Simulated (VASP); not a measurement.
# A VASP study of KTlIF (revPBE): structure first, properties next, part 4 of 6

Aim: relax KTlIF, then compute properties on the relaxed cell. The cell is invented: it takes the structure of a Materials Project entry for KNaICl (space group 123 there), with some of its atoms replaced by other elements, volume scaled by an estimate. It may not be a known or stable phase.

VASP 6.6.1, plane waves and PAW; the level of theory is named at each step.

So far, gap on the k-mesh (eV): step 2 (rough relaxation of the start cell) 2.70; step 3 (relaxing cell and atoms (revPBE)) 3.10; step 6 (total and projected DOS (revPBE)) 2.93. The relaxed cell has a = 4.822, c = 6.822 Å (conventional setting).

## Step 7: Elastic constants (revPBE)

Level of this step: revPBE; plane waves and PAW (Tl_d, I, K_sv, F); invented cell (VASP).

IBRION = 6 with ISIF = 3 strains the cell both ways at fixed fractional positions, and adds the ions' share afterwards from the force constants. Stress converges slowly with the basis, so the cutoff is raised.

Input file INCAR:

```
SYSTEM = KTlIF
PREC = Accurate
ENCUT = 560
EDIFF = 1E-07
NELM = 100
ISMEAR = -1
SIGMA = 0.05
LREAL = .FALSE.
ALGO = Normal
GGA = RE
NBANDS = 24
LORBIT = 11
LWAVE = .FALSE.
LCHARG = .FALSE.
KPAR = 2
IBRION = 6
NFREE = 2
POTIM = 0.015
ISIF = 3
NSW = 1
```

Input file POSCAR:

```
KTlIF
1.0
    4.8223731690      0.0000000000      0.0000000000
    0.0000000000      4.8223731690      0.0000000000
    0.0000000000      0.0000000000      6.8215966159
Tl I K F
1 1 1 1
Direct
    0.0000000000      0.0000000000      0.0000000000
    0.5000000000      0.5000000000      0.0000000000
    0.5000000000      0.5000000000      0.5000000000
    0.0000000000      0.0000000000      0.5000000000
```

Input file KPOINTS:

```
Automatic mesh
0
Gamma
5 5 4
0 0 0
```

PAW data sets: Tl_d, I, K_sv and F (PBE family, release 64).

Run with:

```console
$ mpirun -np 2 vasp_std
```

Log:

```text
[... set-up lines as in an earlier step ...]
 entering main loop
       N       E                     dE             d eps       ncg     rms          rms(c)
DAV:   1     0.244793596589E+03    0.24479E+03   -0.17249E+04   864   0.135E+03
DAV:   2     0.403368547119E+01   -0.24076E+03   -0.23436E+03  1032   0.316E+02
DAV:   3    -0.133041915604E+02   -0.17338E+02   -0.17285E+02  1320   0.762E+01
DAV:   4    -0.138426815250E+02   -0.53849E+00   -0.53796E+00  1216   0.975E+00
DAV:   5    -0.138559299102E+02   -0.13248E-01   -0.13248E-01  1248   0.133E+00    0.751E+00
DAV:   6    -0.118283922125E+02    0.20275E+01   -0.76657E+00  1000   0.111E+01    0.351E+00
DAV:   7    -0.117200491658E+02    0.10834E+00   -0.32966E-01  1008   0.295E+00    0.214E+00
DAV:   8    -0.116660075712E+02    0.54042E-01   -0.18605E-01  1008   0.281E+00    0.377E-01
DAV:   9    -0.116746843980E+02   -0.86768E-02   -0.33975E-02  1064   0.893E-01    0.241E-01
DAV:  10    -0.116772649796E+02   -0.25806E-02   -0.31714E-03  1032   0.297E-01    0.132E-01
DAV:  11    -0.116785331348E+02   -0.12682E-02   -0.38089E-03  1000   0.318E-01    0.528E-02
DAV:  12    -0.116785314756E+02    0.16592E-05   -0.76613E-04  1080   0.113E-01    0.266E-02
DAV:  13    -0.116785348114E+02   -0.33358E-05   -0.86477E-05  1016   0.448E-02    0.752E-03
DAV:  14    -0.116785391393E+02   -0.43279E-05   -0.21550E-05  1040   0.233E-02    0.677E-03
DAV:  15    -0.116785392925E+02   -0.15322E-06   -0.24569E-06  1272   0.711E-03    0.391E-03
DAV:  16    -0.116785396382E+02   -0.34568E-06   -0.62305E-07  1008   0.475E-03    0.182E-03
DAV:  17    -0.116785395920E+02    0.46140E-07   -0.39754E-07  1080   0.256E-03
   1 F= -.11678540E+02 E0= -.11678540E+02  d E =-.914041E-11
 Found     8 degrees of freedom:
 Adding 6 more for cell shape distortion
 Finite differences POTIM= 0.01500 DOF=  14
 bond charge predicted
       N       E                     dE             d eps       ncg     rms          rms(c)
DAV:   1    -0.117764959433E+02   -0.97956E-01   -0.31474E+00  1296   0.123E+01    0.214E+00
DAV:   2    -0.116947744795E+02    0.81721E-01   -0.27935E-01  1352   0.338E+00    0.736E-01
DAV:   3    -0.116800561010E+02    0.14718E-01   -0.29771E-02  1656   0.119E+00    0.455E-01
DAV:   4    -0.116766751038E+02    0.33810E-02   -0.79203E-03  2016   0.532E-01    0.288E-01
DAV:   5    -0.116764445629E+02    0.23054E-03   -0.70415E-04  2288   0.166E-01    0.700E-02
DAV:   6    -0.116764297849E+02    0.14778E-04   -0.18491E-04  2120   0.884E-02    0.219E-02
DAV:   7    -0.116764339817E+02   -0.41968E-05   -0.14546E-05  1672   0.230E-02    0.921E-03
DAV:   8    -0.116764357572E+02   -0.17754E-05   -0.38699E-06  1728   0.116E-02    0.286E-03
DAV:   9    -0.116764359717E+02   -0.21455E-06   -0.15541E-07  1280   0.290E-03    0.117E-03
DAV:  10    -0.116764361817E+02   -0.20998E-06   -0.98406E-08  1152   0.208E-03    0.472E-04
DAV:  11    -0.116764362705E+02   -0.88838E-07   -0.24176E-08  1208   0.103E-03
   2 F= -.11676436E+02 E0= -.11676436E+02  d E =-.790520E-10
[... from here on, the cycles between the ionic steps are left out ...]
   3 F= -.11675810E+02 E0= -.11675810E+02  d E =-.743177E-10
   4 F= -.11676436E+02 E0= -.11676436E+02  d E =-.790490E-10
   5 F= -.11675810E+02 E0= -.11675810E+02  d E =-.743254E-10
   6 F= -.11676765E+02 E0= -.11676765E+02  d E =-.197178E-10
   7 F= -.11675345E+02 E0= -.11675345E+02  d E =-.587803E-10
   8 F= -.11677270E+02 E0= -.11677270E+02  d E =-.102373E-10
   9 F= -.11677270E+02 E0= -.11677270E+02  d E =-.102382E-10
  10 F= -.11678128E+02 E0= -.11678128E+02  d E =-.906970E-11
  11 F= -.11678128E+02 E0= -.11678128E+02  d E =-.906972E-11
  12 F= -.11678131E+02 E0= -.11678131E+02  d E =-.907365E-11
  13 F= -.11678131E+02 E0= -.11678131E+02  d E =-.890300E-11
  14 F= -.11678351E+02 E0= -.11678351E+02  d E =-.891457E-11
  15 F= -.11678351E+02 E0= -.11678351E+02  d E =-.914282E-11
  16 F= -.11678640E+02 E0= -.11678640E+02  d E =-.914460E-11
  17 F= -.11678640E+02 E0= -.11678640E+02  d E =-.914538E-11
  18 F= -.11678402E+02 E0= -.11678402E+02  d E =-.916894E-11
  19 F= -.11678402E+02 E0= -.11678402E+02  d E =-.917021E-11
  20 F= -.11678312E+02 E0= -.11678312E+02  d E =-.911991E-11
  21 F= -.11678312E+02 E0= -.11678312E+02  d E =-.911846E-11
  22 F= -.11678606E+02 E0= -.11678606E+02  d E =-.914360E-11
  23 F= -.11678606E+02 E0= -.11678606E+02  d E =-.914329E-11
  24 F= -.11678235E+02 E0= -.11678235E+02  d E =-.913388E-11
  25 F= -.11678235E+02 E0= -.11678235E+02  d E =-.913485E-11
  26 F= -.11678575E+02 E0= -.11678575E+02  d E =-.914603E-11
  27 F= -.11678575E+02 E0= -.11678575E+02  d E =-.914337E-11
  28 F= -.11678583E+02 E0= -.11678583E+02  d E =-.916995E-11
 Finite differences progress:
  Degree of freedom:  14/ 14
  Displacement:        1/  2
  Total:              27/ 28
 bond charge predicted
       N       E                     dE             d eps       ncg     rms          rms(c)
DAV:   1    -0.116724591727E+02    0.61237E-02   -0.68556E+00   864   0.116E+01    0.146E-01
DAV:   2    -0.116788926263E+02   -0.64335E-02   -0.67002E-02   864   0.110E+00    0.934E-02
DAV:   3    -0.116787383314E+02    0.15429E-03   -0.78477E-04  1200   0.112E-01    0.594E-02
DAV:   4    -0.116785573262E+02    0.18101E-03   -0.54306E-04   936   0.137E-01    0.173E-02
DAV:   5    -0.116785759548E+02   -0.18629E-04   -0.10827E-04   992   0.428E-02    0.118E-02
DAV:   6    -0.116785802284E+02   -0.42735E-05   -0.66013E-06  1000   0.141E-02    0.698E-03
DAV:   7    -0.116785823467E+02   -0.21184E-05   -0.43541E-06   872   0.149E-02    0.121E-03
DAV:   8    -0.116785828171E+02   -0.47032E-06   -0.10375E-06  1056   0.506E-03    0.955E-04
DAV:   9    -0.116785829502E+02   -0.13318E-06   -0.18288E-07   792   0.242E-03    0.457E-04
DAV:  10    -0.116785829734E+02   -0.23145E-07   -0.42054E-08   784   0.138E-03
  29 F= -.11678583E+02 E0= -.11678583E+02  d E =-.917316E-11
 Finite differences progress:
  Degree of freedom:  14/ 14
  Displacement:        2/  2
  Total:              28/ 28
```

Elapsed: 14 min, on 2 MPI ranks of Intel Xeon Platinum 8259CL at 2.50GHz (Skylake/Cascade Lake), shared host; peak memory 1 GiB.

OUTCAR, selected parts (step 7):

```text
   ENCUT  =  560.0 eV  41.16 Ry    6.42 a.u.   9.30  9.30 13.16*2*pi/ulx,y,z

   NELECT =      36.0000    total number of electrons

 E-fermi :   1.1215

 k-point     1 :       0.0000    0.0000    0.0000
  band No.  band energies     occupation
    ...
     14      -1.6864      2.00000
     15      -1.6864      2.00000
     16      -0.6795      2.00000
     17      -0.5822      2.00000
     18      -0.5822      2.00000
     19       4.3027      0.00000
     20       4.5345      0.00000
     21       5.6049      0.00000
     22       5.9677      0.00000
     23       5.9677      0.00000
    ...

  Total        0.0155262      0.0155262      0.0338475      0.0000000      0.0000000      0.0000000
  in kB        0.1568083      0.1568083      0.3418453      0.0000000      0.0000000      0.0000000
  external PRESSURE =       0.2184873 kB  Pullay stress =       0.0000000 kB

 POSITION                                       TOTAL-FORCE (eV/Angst)
 -----------------------------------------------------------------------------------
      0.00000      0.00000      0.00000         0.000000      0.000000      0.016823
      2.41119      2.41119      0.00000        -0.000000      0.000000     -0.002977
      2.41119      2.41119      3.41080         0.000000      0.000000     -0.007563
      0.00000      0.00000      3.39580        -0.000000      0.000000     -0.006283
 -----------------------------------------------------------------------------------
    total drift:                               -0.000001      0.000000      0.000968

  FREE ENERGIE OF THE ION-ELECTRON SYSTEM (eV)
  ---------------------------------------------------
  free  energy   TOTEN  =       -11.6785829734 eV

  energy  without entropy=      -11.6785829734  energy(sigma->0) =      -11.67858297

  SYMMETRIZED ELASTIC MODULI (kBar)
 Direction    XX          YY          ZZ          XY          YZ          ZX
 --------------------------------------------------------------------------------
 XX         217.7539    108.8363     55.1607      0.0000      0.0000     -0.0000
 YY         108.8363    217.7539     55.1607      0.0000     -0.0000      0.0000
 ZZ          55.1607     55.1607    222.8278      0.0000      0.0000      0.0000
 XY           0.0000      0.0000      0.0000    114.0530      0.0000      0.0000
 YZ           0.0000     -0.0000      0.0000      0.0000     41.5716      0.0000
 ZX          -0.0000      0.0000      0.0000      0.0000      0.0000     41.5716
 --------------------------------------------------------------------------------

 Eigenvectors and eigenvalues of the dynamical matrix
 ----------------------------------------------------

   1 f  =    4.518773 THz    28.392287 2PiTHz  150.730037 cm-1    18.688134 meV
             X         Y         Z           dx          dy          dz
      0.000000  0.000000  0.000000     0.000000   -0.000000   -0.069684
      2.411187  2.411187  0.000000     0.000000    0.000000   -0.362371
      2.411187  2.411187  3.410798    -0.000000    0.000000    0.916031
      0.000000  0.000000  3.410798    -0.000000    0.000000   -0.157219

   2 f  =    2.083870 THz    13.093340 2PiTHz   69.510412 cm-1     8.618189 meV
             X         Y         Z           dx          dy          dz
      0.000000  0.000000  0.000000    -0.647213   -0.208816   -0.000000
      2.411187  2.411187  0.000000     0.645959    0.208411   -0.000000
      2.411187  2.411187  3.410798     0.182857    0.058997   -0.000000
      0.000000  0.000000  3.410798     0.190089    0.061330   -0.000000

   3 f  =    2.083870 THz    13.093340 2PiTHz   69.510412 cm-1     8.618189 meV
             X         Y         Z           dx          dy          dz
      0.000000  0.000000  0.000000     0.208816   -0.647213    0.000000
      2.411187  2.411187  0.000000    -0.208411    0.645959   -0.000000
      2.411187  2.411187  3.410798    -0.058997    0.182857    0.000000
      0.000000  0.000000  3.410798    -0.061330    0.190089    0.000000

[...]
2.411187  2.411187  3.410798     0.275761    0.540748   -0.000000
      0.000000  0.000000  3.410798     0.290663    0.569969   -0.000000

   6 f  =    1.320357 THz     8.296047 2PiTHz   44.042365 cm-1     5.460555 meV
             X         Y         Z           dx          dy          dz
      0.000000  0.000000  0.000000    -0.089340    0.045560    0.000000
      2.411187  2.411187  0.000000    -0.410314    0.209245   -0.000000
      2.411187  2.411187  3.410798     0.540748   -0.275761   -0.000000
      0.000000  0.000000  3.410798     0.569969   -0.290663    0.000000

   7 f/i=    0.001173 THz     0.007369 2PiTHz    0.039121 cm-1     0.004850 meV
             X         Y         Z           dx          dy          dz
      0.000000  0.000000  0.000000    -0.675221    0.261801   -0.000000
      2.411187  2.411187  0.000000    -0.531615    0.206121   -0.000000
      2.411187  2.411187  3.410798    -0.296079    0.114798   -0.000000
      0.000000  0.000000  3.410798    -0.207641    0.080508   -0.000000

   8 f/i=    0.001173 THz     0.007369 2PiTHz    0.039121 cm-1     0.004850 meV
             X         Y         Z           dx          dy          dz
      0.000000  0.000000  0.000000    -0.261801   -0.675221    0.000000
      2.411187  2.411187  0.000000    -0.206121   -0.531615    0.000000
      2.411187  2.411187  3.410798    -0.114798   -0.296079    0.000000
      0.000000  0.000000  3.410798    -0.080508   -0.207641    0.000000

   9 f/i=    0.026366 THz     0.165661 2PiTHz    0.879466 cm-1     0.109040 meV
             X         Y         Z           dx          dy          dz
      0.000000  0.000000  0.000000     0.000000   -0.000000   -0.711623
      2.411187  2.411187  0.000000     0.000000   -0.000000   -0.584752
      2.411187  2.411187  3.410798     0.000000   -0.000000   -0.322836
      0.000000  0.000000  3.410798     0.000000   -0.000000   -0.217796

  10 f/i=    2.961426 THz    18.607188 2PiTHz   98.782535 cm-1    12.247468 meV
             X         Y         Z           dx          dy          dz
      0.000000  0.000000  0.000000    -0.000000    0.000000    0.471208
      2.411187  2.411187  0.000000    -0.000000    0.000000   -0.161099
      2.411187  2.411187  3.410798     0.000000   -0.000000   -0.173703
      0.000000  0.000000  3.410798    -0.000000    0.000000   -0.849610

  11 f/i=    3.029591 THz    19.035483 2PiTHz  101.056283 cm-1    12.529377 meV
             X         Y         Z           dx          dy          dz
      0.000000  0.000000  0.000000    -0.052545    0.015173    0.000000
      2.411187  2.411187  0.000000    -0.043611    0.012593    0.000000
      2.411187  2.411187  3.410798     0.675119   -0.194942    0.000000
      0.000000  0.000000  3.410798    -0.680140    0.196392    0.000000

  12 f/i=    3.029591 THz    19.035483 2PiTHz  101.056283 cm-1    12.529377 meV
             X         Y         Z           dx          dy          dz
      0.000000  0.000000  0.000000     0.015173    0.052545   -0.000000
      2.411187  2.411187  0.000000     0.012593    0.043611   -0.000000
      2.411187  2.411187  3.410798    -0.194942   -0.675119    0.000000
      0.000000  0.000000  3.410798     0.196392    0.680140    0.000000

 ELASTIC MODULI CONTR FROM IONIC RELAXATION (kBar)
 Direction    XX          YY          ZZ          XY          YZ          ZX
 --------------------------------------------------------------------------------
 XX           0.0000      0.0000      0.0000      0.0000      0.0000      0.0000
 YY           0.0000      0.0000      0.0000      0.0000      0.0000      0.0000
 ZZ           0.0000      0.0000      0.0000      0.0000      0.0000      0.0000
 XY           0.0000      0.0000      0.0000      0.0000      0.0000      0.0000
 YZ           0.0000      0.0000      0.0000      0.0000      0.0000      0.0000
 ZX           0.0000      0.0000      0.0000      0.0000      0.0000      0.0000
 --------------------------------------------------------------------------------

 TOTAL ELASTIC MODULI (kBar)
 Direction    XX          YY          ZZ          XY          YZ          ZX
 --------------------------------------------------------------------------------
 XX         217.7539    108.8363     55.1607      0.0000      0.0000     -0.0000
 YY         108.8363    217.7539     55.1607      0.0000     -0.0000      0.0000
 ZZ          55.1607     55.1607    222.8278      0.0000      0.0000      0.0000
 XY           0.0000      0.0000      0.0000    114.0530      0.0000      0.0000
 YZ           0.0000     -0.0000      0.0000      0.0000     41.5716      0.0000
 ZX          -0.0000      0.0000      0.0000      0.0000      0.0000     41.5716
 --------------------------------------------------------------------------------

[... 5 parts as in an earlier step ...]

[... 11 further parts left out ...]
```

CONTCAR:

```
KTlIF
   1.00000000000000
     4.8223731689999996    0.0000000000000000    0.0000000000000000
     0.0000000000000000    4.8223731689999996    0.0000000000000000
     0.0000000000000000    0.0000000000000000    6.8215966158999999
  Tl              I               K               F
     1     1     1     1
Direct
     0.0000000000000000    0.0000000000000000    0.0000000000000000
     0.5000000000000000    0.5000000000000000    0.0000000000000000
     0.5000000000000000    0.5000000000000000    0.5000000000000000
     0.0000000000000000    0.0000000000000000    0.4978011012898304
```

The last energy, forces, stress and levels in OUTCAR belong to the last displaced cell, not to the cell of POSCAR. With imaginary modes the cell is no minimum, so the ionic parts of its dielectric, piezoelectric and elastic tensors have no meaning.

Numbers from this step:

```yaml
bands: 24
irreducible_k_points: 18
pressure_of_the_cell: 0.02226 GPa
largest_force_of_the_cell: 0 eV/Å
mechanically_stable: yes
bulk_modulus_voigt: 12.19 GPa
shear_modulus_voigt: 6.872 GPa
bulk_modulus_hill: 12.14 GPa
shear_modulus_hill: 6.336 GPa
young_s_modulus: 16.19 GPa
poisson_s_ratio: 0.2777
```

Elastic constants with relaxed ions, Voigt order xx yy zz yz xz xy (GPa):

```
21.78 10.88  5.52  0.00  0.00  0.00
10.88 21.78  5.52  0.00  0.00  0.00
 5.52  5.52 22.28  0.00  0.00  0.00
 0.00  0.00  0.00  4.16  0.00  0.00
 0.00  0.00  0.00  0.00  4.16  0.00
 0.00  0.00  0.00  0.00  0.00 11.41
```

Transverse limit, no LO-TO splitting. Modes at Γ, with each element's share of the kinetic energy (negative means imaginary):

```
mode  frequency (cm⁻¹)  symmetry  Tl %  I %  K %  F %
   1            -101.1        Eu     0    0   49   50
   2            -101.1        Eu     0    0   49   50
   3             -98.8       A2u    22    3    3   72
   4              -0.9  acoustic    51   34   10    5
   5               0.0  acoustic    52   33   10    5
   6               0.0  acoustic    52   33   10    5
   7              44.0        Eu     1   21   37   41
   8              44.0        Eu     1   21   37   41
   9              56.6       A2u    27   50    3   21
  10              69.5        Eu    46   46    4    4
  11              69.5        Eu    46   46    4    4
  12             150.7       A2u     0   13   84    2
```

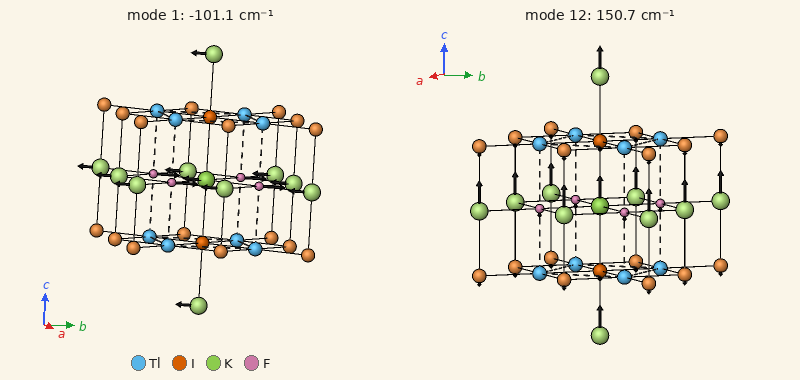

Displacement patterns of modes 1 and 12 at Γ; arrows are exaggerated. Some periodic images of atoms are drawn too.

B/G is 1.92, which by Pugh's rule of thumb (1.75) points to a ductile solid. With the density of 4.08 g/cm³ the Hill moduli give sound speeds of 2.25 km/s (longitudinal) and 1.25 km/s (transverse), and from their mean a Debye temperature of 121 K.

[end of part 4 of 6]

[Lines on the potential files, build, host, timing and source positions are cut from VASP's logs without a mark.]

[Logs are printed without paths, hosts, clocks, repeated set-up lines and the standing remarks that a program may print on its own settings, such as how far it seeks lower states.]

[Hosts, paths, dates, database ids (printed as entryN), source tags and the programs' standing remarks are cut or masked in the printed files.]

[A measured line is paired with the nearest computed mode of its activity, which favours agreement.]

[In band tables of VASP the shares of atoms and orbitals are scaled to a sum of 1 inside the atoms' spheres.]
